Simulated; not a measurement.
**Single-point calculation of RbSb₄F₁₃**

The run: single-point calculation of RbSb₄F₁₃ (I4/m, 18 atoms in the cell). Method and program: DFT LDA, scalar-relativistic, plane waves, PAW, no spin polarisation.

The structure derives from an entry of the Crystallography Open Database. Figures and captions count atoms from 1; the log counts them from 0 in places.

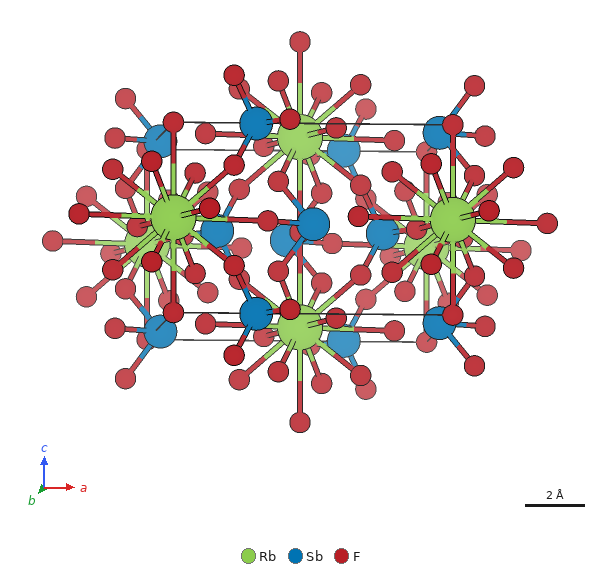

*The structure as given in the input (ball-and-stick view of the cell 2 times as large as that of the calculation, set on its symmetry axes, seen at an oblique angle; bonded neighbours outside the cell are drawn too).*

## Input file
```yaml
crystal:
  lattice:
    - [0.0, 0.0, 6.563]
    - [-4.8175, 4.8175, 3.2815]
    - [-4.8175, -4.8175, 3.2815]
  atoms:
    - { symbol: Rb, position: [0.5, 0.0, 0.0] }
    - { symbol: Sb, position: [0.298, 0.7214, 0.6826] }
    - { symbol: Sb, position: [0.9806, 0.3174, 0.7214] }
    - { symbol: Sb, position: [0.702, 0.2786, 0.3174] }
    - { symbol: Sb, position: [0.0194, 0.6826, 0.2786] }
    - { symbol: F, position: [0.0, 0.0, 0.0] }
    - { symbol: F, position: [0.847, 0.75, 0.556] }
    - { symbol: F, position: [0.403, 0.444, 0.75] }
    - { symbol: F, position: [0.153, 0.25, 0.444] }
    - { symbol: F, position: [0.597, 0.556, 0.25] }
    - { symbol: F, position: [0.333, 0.111, 0.695] }
    - { symbol: F, position: [0.028, 0.305, 0.111] }
    - { symbol: F, position: [0.139, 0.889, 0.305] }
    - { symbol: F, position: [0.444, 0.695, 0.889] }
    - { symbol: F, position: [0.667, 0.889, 0.305] }
    - { symbol: F, position: [0.972, 0.695, 0.889] }
    - { symbol: F, position: [0.861, 0.111, 0.695] }
    - { symbol: F, position: [0.556, 0.305, 0.111] }
basis:
  ecutwfc: 420
  fft_grid_basis: typed
kpoints:
  mp_grid: { grid: [6, 6, 6] }
hamiltonian:
  xc: lda
  pseudopotentials: { kind: paw }
scf:
  occupations: { method: gaussian, width: 0.05 }
output:
  forces: true
  stress: true
  eigenvalues: true
  bader: true
  write_density: true
  volumetric_format: npy
```

Launch command:
```bash
dft run input.yaml --threads 4 --pin off --max-ram 8192MiB --backend cpu --events-out ev --progress --plain --runs-dir out
```

## The program's output
```
Engine: dft, aarch64-unknown-linux-gnu
Pseudopotentials: kind: paw
Pseudopotential: Rb, paw, valence charge 9, recommended cutoff 420 eV (normal), Rb.paw
Pseudopotential: Sb, paw, valence charge 15, recommended cutoff 420 eV (normal), Sb.paw
Pseudopotential: F, paw, valence charge 7, recommended cutoff 420 eV (normal), F.paw
Functional definition: SPW92
  exchange = slater_x
  correlation = pw_c
Crystal: 18 atoms, lattice volume = 304.632 Å³
Basis set: ecut = 420 eV, 5959 PW (Γ)
Bands: 98, of which v1, the nominal top of the filled ones, is band 80 counted from 1 (79 counted from 0)
Symmetry: 8 space group operations
Space group: I4/m (ITA 87), of the structure as read, at distance tolerance 6.7e-5 Å
k-points: 36 of 216
Non-local potential: Rb, projectors of the file, l = 0: 3, l = 1: 2, l = 2: 2
Non-local potential: Sb, projectors of the file, l = 0: 2, l = 1: 2, l = 2: 2, l = 3: 2
Non-local potential: F, projectors of the file, l = 0: 2, l = 1: 2, l = 2: 1
PAW form: soft (Blöchl's): semilocal exchange-correlation on the pseudo side does not see the compensation charge
PAW frozen core: Rb, regenerated for the run's functional, and the local potential with it (the file was generated under x = pbe(κ = 0.804, μ = 0.2195149727645171), c = pbe(β = 0.06672455060314922))
PAW frozen core: Sb, regenerated for the run's functional, and the local potential with it (the file was generated under x = pbe(κ = 0.804, μ = 0.2195149727645171), c = pbe(β = 0.06672455060314922))
PAW frozen core: F, regenerated for the run's functional, and the local potential with it (the file was generated under x = pbe(κ = 0.804, μ = 0.2195149727645171), c = pbe(β = 0.06672455060314922))
PAW one-centre angular grid: Rb, 110 points (default); XC on 64 Gauss nodes
PAW one-centre angular grid: Sb, 590 points (default); XC on 64 Gauss nodes
PAW one-centre angular grid: F, 110 points (default); XC on 64 Gauss nodes
Initial density: superposition of atomic densities (neutral atoms: chi_scale 0, normalization atom), corrected by the library's trained network
Initial wavefunctions: pseudopotential atomic-orbital guess
Functional: x = slater, c = lda
SCF iter   1: F=—  HF=-38834.492119 eV  |F-HF|=—  |Δ(HF+E_count)|=         —  Δρ=1.95e-2  dr2=8.98e-1  ethr=1.77e-3  ⟨swp⟩=7.0  Hψ=15446  notcnv=0  defer=150
preconditioner: auto → Resta (q_TF=auto, 2.451 Å⁻¹)  ε∞=3.9  [insulator: Δε(μ)=2.265 eV  Ē_g=13.786 eV  σ=0.050 eV  W_gap=1.00  n_scr=70 (ndim 8)  ℏωp=23.3 eV  f_vac=0.097  D(μ)=0.00/eV (n_scr^D=0)  ε∞_Penn≈3.9]
SCF iter   2: F=—  HF=-38834.279803 eV  |F-HF|=—  |Δ(HF+E_count)|=   2.12e-1  Δρ=6.83e-3  dr2=6.68e-2  ethr=5.62e-4  ⟨swp⟩=2.1  Hψ=5983  notcnv=0  defer=360
SCF iter   3: F=—  HF=-38834.263565 eV  |F-HF|=—  |Δ(HF+E_count)|=   1.62e-2  Δρ=2.10e-3  dr2=9.77e-3  ethr=4.17e-5  ⟨swp⟩=2.0  Hψ=5189  notcnv=0  defer=180
automatic band count: iteration 3 solves 93 bands in place of 98: the levels show a gap, and the empty bands left out lie too high to hold charge; the band table lists the bands solved (type scf.n_extra_bands for more)
SCF iter   4: F=—  HF=-38834.261392 eV  |F-HF|=—  |Δ(HF+E_count)|=   2.17e-3  Δρ=9.58e-4  dr2=2.38e-3  ethr=6.11e-6  ⟨swp⟩=2.1  Hψ=5556  notcnv=0  defer=180
SCF iter   5: F=—  HF=-38834.260955 eV  |F-HF|=—  |Δ(HF+E_count)|=   4.37e-4  Δρ=3.00e-4  dr2=2.97e-4  ethr=1.49e-6  ⟨swp⟩=2.0  Hψ=5292  notcnv=0  defer=180
SCF iter   6: F=—  HF=-38834.260917 eV  |F-HF|=—  |Δ(HF+E_count)|=   3.88e-5  Δρ=1.27e-4  dr2=5.71e-5  ethr=1.86e-7  ⟨swp⟩=2.0  Hψ=4860  notcnv=0  defer=180
SCF iter   7: F=—  HF=-38834.261071 eV  |F-HF|=—  |Δ(HF+E_count)|=   1.54e-4  Δρ=9.11e-5  dr2=2.26e-5  ethr=3.57e-8  ⟨swp⟩=2.0  Hψ=4860  notcnv=0  defer=180
SCF iter   8: F=—  HF=-38834.261066 eV  |F-HF|=—  |Δ(HF+E_count)|=   4.56e-6  Δρ=1.25e-5  dr2=9.01e-7  ethr=1.41e-8  ⟨swp⟩=2.0  Hψ=4860  notcnv=0  defer=180
SCF iter   9: F=-38834.261066 eV  HF=-38834.261066 eV  |F-HF|=1.52e-8  |Δ(HF+E_count)|=   1.70e-7  Δρ=4.70e-6  dr2=9.01e-8  ethr=6.25e-11  ⟨swp⟩=10.6  Hψ=15485  notcnv=0
SCF 1 converged in 9 iterations: F = -38834.261066 eV  dr2 = 9.01e-8
  greatest PAW one-centre occupation: 0.998 electrons in one spin orbital (limit 2), on the Sb atom at site 4 (counted from 0), in its partial waves of l = 2
```

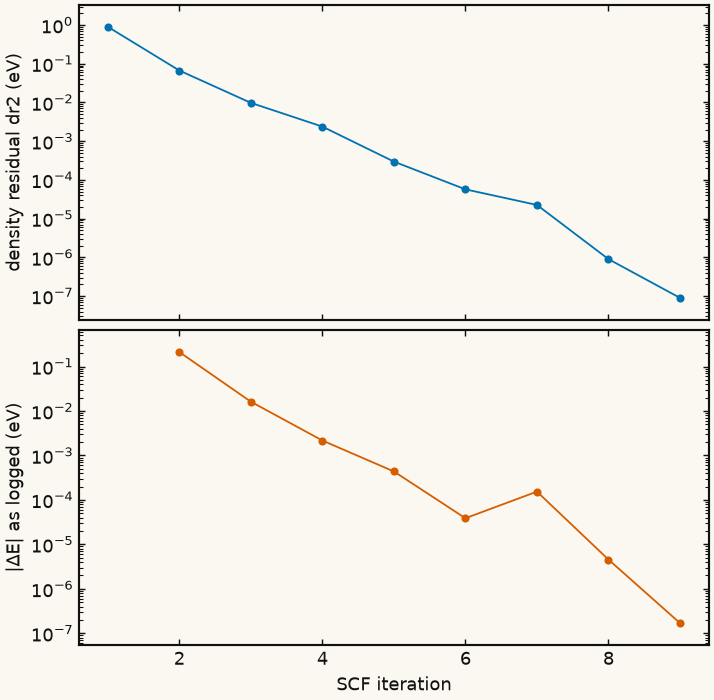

*Convergence of the self-consistent field: density residual dr2 and size of the energy change against the SCF iteration.*

The residual falls at every step.

```
SCF converged after 9 iterations
Free energy (F): -38834.261066 eV
Harris-Foulkes:  -38834.261066 eV  (|F-HF|=1.52e-8)
Internal energy: -38834.261066 eV  (E = F + TS)
E sigma→0 (E₀):  -38834.261066 eV
Fermi energy:    4.343846 eV
--- Per-component energies (eV) ---
  E_band       = -1551.242961
  E_kinetic    = 3661.986925
  E_local      = -15650.086655  (includes V_loc(G=0)·N_el)
  E_nonlocal   = 2623.682921
  E_hartree    = 6257.139424
  E_xc         = -1681.844604
  E_vxc        = -1821.743804  (∫ρ·V_xc dr)
  E_paw        = -22658.650770  (= ΣΔE_a)
  E_vpaw       = -2879.385173  (= ΣTr[D̂ρ^β])
  E_aug_tail   = 0.026022  (compensation charges beyond the density's cutoff)
  E_ewald      = -11390.493156
  E_core_change = 3.978826  (= ΣΔE_core)
  E_smearing   = -0.000000  (= −TS)
  E_closure    = 0.000000  (closes the sum)
  Σ components = -38834.261066   (vs F -38834.261066, Δ=0.00e0)
--- Forces (eV/Å), atoms counted from 1 ---
  atom   1  Rb     0.00000000    -0.00000000     0.00000000
  atom   2  Sb    -3.55794421    -2.31661117     0.00000000
  atom   3  Sb     2.31661117    -3.55794421     0.00000000
  atom   4  Sb     3.55794421     2.31661117     0.00000000
  atom   5  Sb    -2.31661117     3.55794421     0.00000000
  atom   6  F      0.00000000     0.00000000     0.00000000
  atom   7  F      0.65962147    -1.04613417     0.00000000
  atom   8  F      1.04613417     0.65962147     0.00000000
  atom   9  F     -0.65962147     1.04613417     0.00000000
  atom  10  F     -1.04613417    -0.65962147     0.00000000
  atom  11  F     -1.06137174     0.82733333    -1.33034178
  atom  12  F     -0.82733333    -1.06137174    -1.33034178
  atom  13  F      1.06137174    -0.82733333    -1.33034178
  atom  14  F      0.82733333     1.06137174    -1.33034178
  atom  15  F      1.06137174    -0.82733333     1.33034178
  atom  16  F      0.82733333     1.06137174     1.33034178
  atom  17  F     -1.06137174     0.82733333     1.33034178
  atom  18  F     -0.82733333    -1.06137174     1.33034178
  max |Σ_I F_I| component: 4.44e-16 eV/Å
--- Stress (GPa, compression-positive) ---
       -8.166487       0.000000       0.000000
       -0.000000      -8.166487       0.000000
        0.000000       0.000000     -10.847543
  P = ⅓ Tr σ = -9.0602 GPa (-90.602 kbar)
--- Band table (eV; the first three rows and the last of 36) ---
  k-point 0: bands = ["-25.6210", "-25.6171", "-25.6171", "-25.6134", "-25.5534", "-25.5516", "-25.5510", "-25.5510", "-25.5032", "-25.5007", "-25.5007", "-25.5005", "-25.4487", "-25.4485", "-25.4485", "-25.4478", "-25.3890", "-25.3877", "-25.3875", "-25.3875", "-19.2918", "-18.9532", "-18.8738", "-18.8536", "-18.8536", "-17.6143", "-17.5978", "-17.5978", "-17.5882", "-17.5393", "-17.5393", "-17.5384", "-17.4502", "-15.5167", "-5.2324", "-5.1297", "-5.1297", "-5.0532", "-3.5116", "-3.5116", "-3.5035", "-1.8080", "-1.4268", "-1.1594", "-1.1215", "-1.1215", "-1.0487", "-1.0487", "-0.9435", "-0.8118", "-0.6881", "-0.4194", "-0.4194", "-0.2451", "-0.2451", "0.0596", "0.0682", "0.0682", "0.1560", "0.2845", "0.3162", "0.6511", "0.7273", "0.8700", "0.8700", "0.9434", "1.1349", "1.2128", "1.3184", "1.3184", "1.3263", "1.3263", "1.5018", "1.5045", "1.5088", "1.5922", "1.5922", "2.5898", "2.5898", "3.1107", "5.8095", "6.4363", "6.7273", "7.1769", "7.1769", "7.2336", "7.2998", "7.2998", "8.3030", "9.2447", "9.2447", "9.8145", "12.2189"]
  k-point 1: bands = ["-25.6208", "-25.6174", "-25.6169", "-25.6136", "-25.5533", "-25.5524", "-25.5511", "-25.5502", "-25.5031", "-25.5009", "-25.5009", "-25.5003", "-25.4496", "-25.4493", "-25.4475", "-25.4470", "-25.3889", "-25.3880", "-25.3876", "-25.3872", "-19.2871", "-18.9589", "-18.8748", "-18.8546", "-18.8520", "-17.6249", "-17.6199", "-17.5863", "-17.5658", "-17.5591", "-17.5401", "-17.5167", "-17.4514", "-15.5167", "-5.2313", "-5.1425", "-5.1182", "-5.0399", "-3.5159", "-3.5040", "-3.4967", "-1.7769", "-1.4867", "-1.1725", "-1.1489", "-1.1138", "-1.1002", "-1.0184", "-0.9412", "-0.8632", "-0.6959", "-0.4874", "-0.3608", "-0.2885", "-0.2346", "0.0250", "0.0902", "0.0924", "0.2348", "0.2785", "0.3610", "0.6776", "0.7500", "0.8518", "0.8998", "0.9733", "1.0810", "1.1610", "1.2947", "1.3162", "1.3247", "1.3525", "1.4667", "1.5128", "1.5532", "1.6082", "1.6348", "2.5761", "2.6165", "3.1093", "5.8330", "6.3553", "6.7454", "7.0203", "7.1716", "7.2753", "7.3133", "7.4093", "8.3415", "9.1178", "9.2590", "9.8126", "12.4373"]
  k-point 2: bands = ["-25.6201", "-25.6181", "-25.6162", "-25.6143", "-25.5531", "-25.5530", "-25.5514", "-25.5495", "-25.5027", "-25.5013", "-25.5010", "-25.5001", "-25.4504", "-25.4500", "-25.4467", "-25.4462", "-25.3886", "-25.3883", "-25.3879", "-25.3870", "-19.2770", "-18.9717", "-18.8727", "-18.8582", "-18.8503", "-17.6396", "-17.6352", "-17.5734", "-17.5732", "-17.5462", "-17.5415", "-17.4975", "-17.4549", "-15.5167", "-5.2251", "-5.1670", "-5.0971", "-5.0155", "-3.5251", "-3.5049", "-3.4677", "-1.6932", "-1.5688", "-1.2587", "-1.2359", "-1.1775", "-1.0689", "-0.9998", "-0.9401", "-0.8981", "-0.7294", "-0.5757", "-0.3676", "-0.2900", "-0.2144", "-0.0070", "0.1330", "0.1525", "0.2574", "0.3243", "0.4232", "0.7510", "0.7966", "0.8283", "0.9709", "0.9905", "1.0362", "1.1116", "1.2460", "1.3025", "1.3291", "1.3799", "1.4090", "1.5280", "1.5839", "1.6384", "1.6866", "2.5507", "2.6787", "3.1065", "5.9084", "6.2398", "6.7893", "6.8899", "6.8988", "7.2197", "7.5466", "7.5696", "8.4196", "8.9170", "9.3014", "9.7614", "12.2844"]
  k-point 35: bands = ["-25.6188", "-25.6173", "-25.6172", "-25.6153", "-25.5532", "-25.5525", "-25.5520", "-25.5493", "-25.5020", "-25.5017", "-25.5014", "-25.5001", "-25.4503", "-25.4483", "-25.4483", "-25.4464", "-25.3885", "-25.3883", "-25.3880", "-25.3869", "-19.2541", "-18.9217", "-18.9204", "-18.8734", "-18.8620", "-17.6875", "-17.6012", "-17.5990", "-17.5381", "-17.5288", "-17.5240", "-17.5148", "-17.4705", "-15.5166", "-5.1597", "-5.1267", "-5.1243", "-5.0506", "-3.5368", "-3.5360", "-3.4155", "-1.5279", "-1.5221", "-1.3009", "-1.2241", "-1.2197", "-1.2099", "-0.9399", "-0.9359", "-0.9142", "-0.8522", "-0.6040", "-0.4000", "-0.2761", "-0.1515", "-0.0924", "0.0490", "0.3522", "0.3838", "0.4568", "0.5234", "0.6455", "0.6965", "0.7243", "0.7777", "1.0390", "1.1032", "1.1312", "1.1539", "1.2302", "1.2864", "1.3813", "1.3950", "1.5669", "1.6788", "1.6965", "1.7217", "2.6169", "2.6190", "3.0839", "5.9270", "5.9602", "6.4831", "6.7996", "7.1739", "7.2141", "7.2915", "7.4990", "8.8614", "9.2380", "9.2830", "9.5426", "12.6339"]
--- Bader charges: 18 sites ---
  site symbol  charge [e]  shift [e]
     0     Rb      0.9173     0.0000
     1     Sb      2.0360     0.0043
     2     Sb      2.0360     0.0043
     3     Sb      2.0360     0.0043
     4     Sb      2.0360     0.0043
     5      F     -0.7174     0.0000
     6      F     -0.7020     0.0026
     7      F     -0.7020     0.0026
     8      F     -0.7020     0.0026
     9      F     -0.7020     0.0026
    10      F     -0.6920     0.0009
    11      F     -0.6920     0.0009
    12      F     -0.6920     0.0009
    13      F     -0.6920     0.0009
    14      F     -0.6920     0.0009
    15      F     -0.6920     0.0009
    16      F     -0.6920     0.0009
    17      F     -0.6920     0.0009
  estimated error of the sums over rays = 5.3e-4 e
```

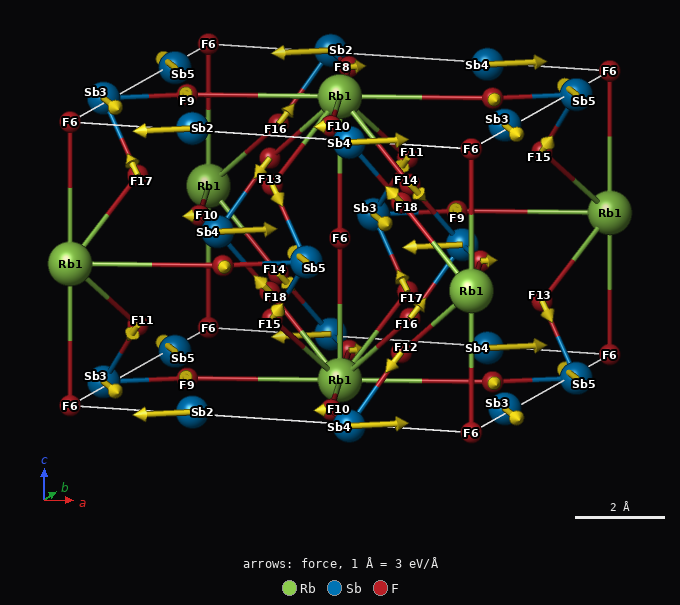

*Forces on the atoms as yellow arrows (ball-and-stick view of the cell 2 times as large as that of the calculation, set on its symmetry axes, seen slightly off an axis; atoms are numbered from 1 in the order of the input).*

The largest act on all 4 Sb atoms (4.25 eV/Å); F11, F12, F13, F14, F15, F16 and 2 more (1.89 eV/Å). The geometry is not a stationary point of this energy.

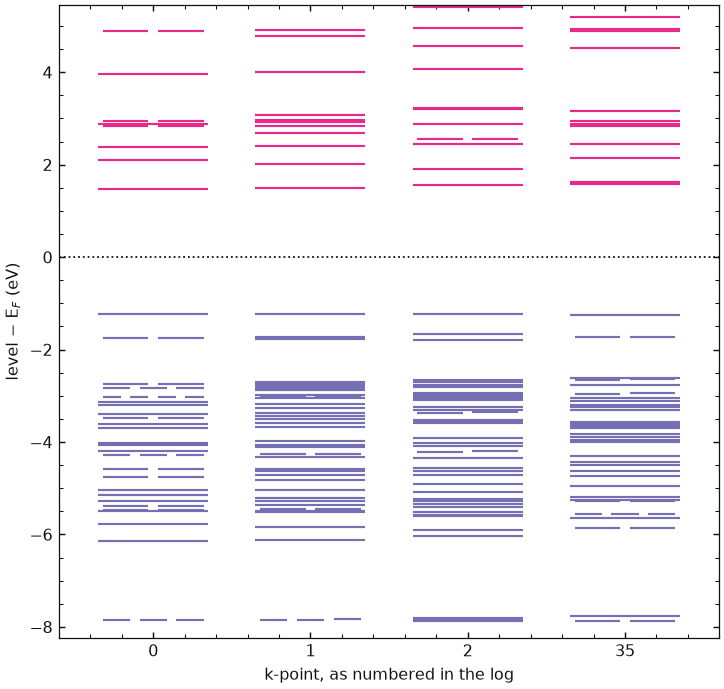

*Kohn–Sham levels near the Fermi level (dotted) at the few k-points that the log prints; levels within 0.02 eV of each other stand side by side.*

Among these points the highest filled and lowest empty levels are 2.70 eV apart; the gap on the full mesh, 2.47 eV, has an edge at a point that isn't printed.

## Summary

| quantity | value |
| --- | --- |
| outcome | converged |
| space group (tolerance 0.01 Å) | I4/m (87) |
| electrons treated | 160 |
| free energy | −38834.2611 eV |
| Fermi energy | 4.344 eV |
| gap on the k-point mesh | 2.47 eV |
| pressure | −9.06 GPa |
| largest force (length of the vector) | 4.246 eV/Å |
| hardware | 4 threads of Arm Neoverse N1, 98 GiB of memory available, shared host |
| wall time | 80 s (CPU time 5.3 min) |
| peak memory | 1.3 GiB |

## Notes

The cell is under a tension of 9.1 GPa at this level, so it is not at its equilibrium volume.
